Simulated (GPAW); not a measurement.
# Core-hole calculation of the Se K edge in TiSe2 (P-3m1), part 3 of 3

What does one-electron theory with a core hole give for the Se K edge of TiSe2 (P-3m1)?

GPAW 26.7.0; X-ray absorption from dipole matrix elements to empty bands, plane-wave PAW LDA.

So far. Step 3 (Spectrum without a core hole, Se atom 1): Main maxima below 30 eV (height): 2.8 eV (1.46), 11.0 eV (1.38), 22.4 eV (0.89) and 27.4 eV (0.92). A K edge sees empty p states; the first features are Se p mixed into the empty d states of the Ti neighbours, and the broad ones above probably into the cations' higher empty bands. Step 5 (Spectrum with XCH, Se atom 1): Main maxima below 30 eV (height): 2.4 eV (1.26) and 9.6 eV (1.52). 

### Step 7. Spectrum with XCH, Se atom 1

A smaller cell brings the holes closer; here they are 3.5 Å apart.

Changed against the first core-hole run: supercell atoms from 9 to 3; the field's mesh follows (4×5×5 to 8×8×4).

xas.py reads:

```python
import numpy as np
from ase import Atoms
from ase.parallel import parprint, paropen
from gpaw import GPAW, PW, FermiDirac, Mixer, MixerDif, setup_paths
from gpaw.test import gen
setup_paths.insert(0, '.')
gen('Se', name='fch1s', xcname='LDA', corehole=(1, 0, 1), write_xml=True)
from gpaw.mpi import world
world.barrier()

atoms = Atoms('Se2Ti',
    cell=[[3.536, 0, 0],
     [-1.768, 3.06226583, 0],
     [0, 0, 6.004]],
    scaled_positions=[[0.66666667, 0.33333333, 0.7448],
     [0.33333333, 0.66666667, 0.2552],
     [0, 0, 0]],
    pbc=True)
atoms.calc = calc = GPAW(legacy_gpaw=True, mode=PW(430, force_complex_dtype=True), xc='LDA', setups={0: 'fch1s'},
    kpts={'size': (8, 8, 4), 'gamma': True}, occupations=FermiDirac(0.1),
    charge=-1, mixer=Mixer(0.1, 5, 50), maxiter=150,
    convergence={'density': 0.0001, 'eigenstates': 1e-6}, txt='scf.txt')
energy = atoms.get_potential_energy() + calc.get_reference_energy()
ef = calc.get_fermi_level()
out = dict(energy=energy, fermi=ef, forces=atoms.get_forces().tolist())
parprint(f'all-electron energy {energy:.4f} eV, Fermi level {ef:.4f} eV')
ev = np.array([[calc.get_eigenvalues(k, s) for k in range(len(calc.get_ibz_k_points()))] for s in range(calc.get_number_of_spins())])
out['homo'], out['lumo'], out['counts'] = ev[ev < ef].max(), ev[ev > ef].min(), sorted(set((ev < ef).sum((0, 2)).tolist()))
out['filled'] = (ev[:, 0] < ef).sum(1).tolist()

from ase.units import Ha
from gpaw.xas import dipole_matrix_elements
nb = int(calc.get_number_of_electrons() / 2) + 47
top, nb = nb, nb + 8 + nb // 12
nscf = calc.fixed_density(kpts={'size': (8, 8, 5), 'gamma': True}, nbands=nb,
    convergence={'bands': top, 'eigenstates': 5e-3}, maxiter=60, txt='nscf.txt')
cell = atoms.cell.array
ops = [cell.T @ U.T @ np.linalg.inv(cell.T) for U in nscf.wfs.kd.symmetry.op_scc]
E = np.arange(-6, 34, 0.1)
fwhm = np.interp(E, [4, 25], [2.33, 3.5])
Y, X, zero, highest = 0, 0, 1e9, 1e9
for spin in range(nscf.get_number_of_spins()):
    wfs = nscf.wfs
    mine = wfs.bd.get_slice()  # this rank's bands
    A = dipole_matrix_elements(wfs.setups[0])
    eps = np.zeros((wfs.kd.nibzkpts, nb))
    d = np.zeros((3, A.shape[1], wfs.kd.nibzkpts, nb), complex)
    for kpt in wfs.kpt_u:
        if kpt.s == spin and 0 in kpt.P_ani:
            eps[kpt.k, mine] = kpt.eps_n * Ha
            d[:, :, kpt.k, mine] = (kpt.weight * wfs.nspins / 2) ** 0.5 * np.inner(A, kpt.P_ani[0])
    world.sum(eps)
    world.sum(d)
    T = np.einsum('amkn,bmkn->abkn', d, d.conj()).real
    T = sum(np.einsum('ai,ijkn,bj->abkn', R, T, R) for R in ops) / len(ops)
    empty = eps > ef
    zero, highest = min(zero, eps[empty].min()), min(highest, eps[:, top - 1].min())
    lines = [(eps, T, empty)] if spin == 0 else lines + [(eps, T, empty)]
for eps, T, empty in lines:
    f = np.einsum('aakn->akn', T).reshape(3, -1)
    x = eps.ravel() - zero
    w = np.interp(x, E, fwhm) / 2.35482
    g = np.exp(-0.5 * ((E[:, None] - x) / w) ** 2) / (w * (2 * np.pi) ** 0.5)
    Y = Y + (f * empty.ravel()) @ g.T
    X = X + (f * ~empty.ravel()) @ g.T
out.update(E=E.round(2).tolist(), xas=Y.tolist(), xes=X.tolist(), zero=zero, valid=highest - zero, nk=len(eps), nb=nb)
for i in range(0, len(E), 10):
    parprint(f'{E[i]:7.2f}', *(f'{v:10.3e}' for v in Y[:, i]))
import json
with paropen('out.json', 'w') as f:
    json.dump(out, f)
```

Started as:

```
$ OMP_NUM_THREADS=1 mpirun -n 4 gpaw python xas.py
```

Numbers of over 12 decimals in the logs are rounded to 6 here.

The log of the run:

```text
Input parameters:
  charge: -1
  convergence: {density: 0.0001,
                eigenstates: 1e-06}
  kpts: {gamma: True,
         size: (8, 8, 4)}
  maxiter: 150
  mixer: {backend: pulay,
          beta: 0.1,
          method: separate,
          nmaxold: 5,
          weight: 50}
  mode: {ecut: 430.0,
         force_complex_dtype: True,
         name: pw}
  occupations: {fixmagmom: False,
[...]
*p    :     0.350513
*d    :     0.000000
--------------------------------

Diagonalizing with gridspacing h=0.050

state   all-electron     PAW
-------------------------------
4s:      -1.105925    -1.106630
4p:      -0.649487    -0.650084
*d:                   -0.134651
*f:                   -0.017877
-------------------------------
all-electron energy -142557.0682 eV, Fermi level 6.8361 eV
[...]
32.00  9.782e-08  9.642e-08  1.056e-07
  33.00  1.007e-07  9.782e-08  1.022e-07
[key lines of the parts left out:]
Converged after 20 iterations.
Dipole moment: (0.016821, -0.006542, 0.267725) |e|*Ang
Free energy:    -29.994901
Fermi level: 6.83610
```

Run time: 19 s. Hardware: 4 MPI ranks of AMD EPYC 9R14 (Zen 4), shared host; peak memory 0.24 GiB; 75 s of CPU time.

These settings depart from the first run's and aren't meant as converged.

Against the first run the r.m.s. difference is 13 %. The highest intensity below 24 eV goes from 9.6 eV (1.52) to 9.4 eV (1.56).

| E (eV) | first run | this run |
| --- | --- | --- |
| -2.0 | 0.02 | 0.02 |
| -0.5 | 0.30 | 0.33 |
| 1.0 | 0.95 | 0.92 |
| 2.5 | 1.25 | 1.02 |
| 4.0 | 0.58 | 0.51 |
| 5.5 | 0.43 | 0.77 |
| 7.0 | 0.98 | 1.25 |
| 8.5 | 1.42 | 1.52 |
| 10.0 | 1.51 | 1.54 |
| 11.5 | 1.33 | 1.25 |
| 13.0 | 1.08 | 0.92 |
| 14.5 | 0.97 | 0.84 |
| 16.0 | 0.88 | 0.82 |
| 17.5 | 0.82 | 0.79 |
| 19.0 | 0.86 | 0.90 |
| 20.5 | 0.94 | 1.03 |
| 22.0 | 0.94 | 0.98 |
| 23.5 | 0.94 | 0.94 |
| 25.0 | 0.96 | 1.00 |
| 26.5 | 1.00 | 0.98 |
| 28.0 | 1.03 | 0.98 |
| 29.5 | 1.05 | 1.10 |
| 31.0 | 1.11 | 1.18 |

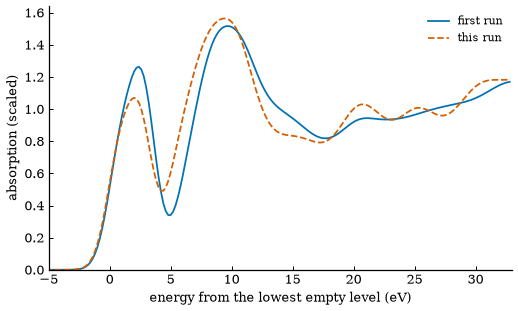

This run beside the first core-hole run.

### Step 8. What the core hole does

Both curves are counted from their own zero, so only the shift of weight within the empty states shows.

| E (eV) | no hole | XCH |
| --- | --- | --- |
| -2.0 | 0.02 | 0.02 |
| -1.0 | 0.18 | 0.14 |
| 0.0 | 0.61 | 0.51 |
| 1.0 | 1.09 | 0.95 |
| 2.0 | 1.35 | 1.23 |
| 3.0 | 1.45 | 1.13 |
| 4.0 | 0.99 | 0.58 |
| 5.0 | 0.41 | 0.34 |
| 6.0 | 0.39 | 0.59 |
| 7.0 | 0.69 | 0.98 |
| 8.0 | 0.98 | 1.31 |
| 9.0 | 1.20 | 1.49 |
| 10.0 | 1.34 | 1.51 |
| 11.0 | 1.38 | 1.42 |
| 12.0 | 1.32 | 1.24 |
| 13.0 | 1.18 | 1.08 |
| 14.0 | 1.07 | 1.00 |
| 15.0 | 0.98 | 0.94 |
| 16.0 | 0.89 | 0.88 |
| 17.0 | 0.84 | 0.83 |
| 18.0 | 0.82 | 0.82 |
| 19.0 | 0.81 | 0.86 |
| 20.0 | 0.80 | 0.92 |
| 21.0 | 0.83 | 0.94 |
| 22.0 | 0.88 | 0.94 |
| 23.0 | 0.88 | 0.94 |
| 24.0 | 0.83 | 0.94 |
| 25.0 | 0.82 | 0.96 |
| 26.0 | 0.87 | 0.99 |
| 27.0 | 0.91 | 1.01 |
| 28.0 | 0.91 | 1.03 |
| 29.0 | 0.89 | 1.04 |
| 30.0 | 0.90 | 1.07 |
| 31.0 | 0.96 | 1.11 |
| 32.0 | 1.02 | 1.15 |

With each curve scaled to its own mean, the area from −2 to 6 eV with the hole is 5.2 against 6.3, and the centre of weight from −1 to 20 eV moves by +0.3 eV (first and strongest maxima below 20 eV: 2.8 eV (1.46) and 11.0 eV (1.38) without the hole, 2.4 eV (1.26) and 9.6 eV (1.52) with it): the near-edge weight falls against the higher-lying part.

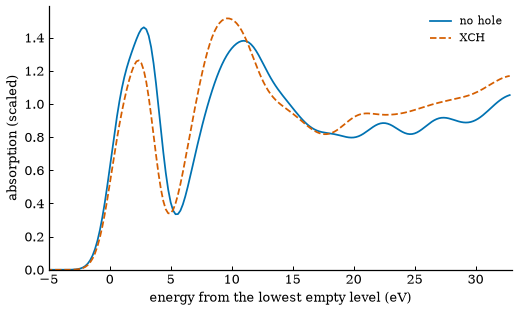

The Se K edge with and without the core hole, each from its own zero; the highest intensity below 24 eV lies at 9.6 eV with the hole.

### Step 9. What came out

```json
{"absorber and edge": "Se K, atom 1 of the ground-state input (counted from 1)", "surroundings": "3 Ti at 2.55 Å (pyramidal, site symmetry 3m)", "highest intensity below 24 eV": "9.6 eV above the zero, height 1.52"}
```

**Reading.** The Se K edge of atom 1, with 3 Ti at 2.55 Å (pyramidal, site symmetry 3m), has its highest intensity of the first 24 eV at 9.6 eV above the zero, 1.5 times the mean level of the first 20 eV (Gaussian full width 2.33 eV up to 4 eV, rising linearly to 3.5 eV at 25 eV). With each curve scaled to its own mean, the area from −2 to 6 eV with the hole is 5.2 against 6.3, and the centre of weight from −1 to 20 eV moves by +0.3 eV (first and strongest maxima below 20 eV: 2.8 eV (1.46) and 11.0 eV (1.38) without the hole, 2.4 eV (1.26) and 9.6 eV (1.52) with it): the near-edge weight falls against the higher-lying part. A cell with holes 3.5 Å apart changes the curve by 13 % r.m.s. (9 % after the best shift). At the Se K edge of atom 1 polarisation matters most near 1.0 eV, where the curves differ by 0.3 on this scale. 1 further run of this session is left out of this account as redundant. The script folds with a Gaussian, whereas the core hole's own line is a Lorentzian, so the onset is too steep and the first peak too high. The unit cell's mesh shows no gap over 0.35 eV. That is right for a metallic compound; for a small-gap or correlated insulator it would be the fault of the functional or of the assumed magnetic order, and the hole would be screened too well. The holes are only 6.0 Å apart, so the shape is probably not converged with cell size; no larger cell was run here. The structure is a published determination, not relaxed.

[Banner, clock and machine lines of the logs are left out without a mark of their own.]

[Logs are printed without paths, hosts, clocks, repeated set-up lines and the standing remarks that a program may print on its own settings, such as how far it seeks lower states.]

[Hosts, paths, dates, database ids (printed as entryN), source tags and the programs' standing remarks are cut or masked in the printed files.]

[Lists of maxima count a maximum above −3 eV only where it reaches 4 % of the highest in the window and stands out from its surroundings by 2 % of it (1.5 % where it reaches 55 %); shoulders and weaker maxima are passed over, and of the rest the first, up to two pre-edge ones and the few strongest are named.]
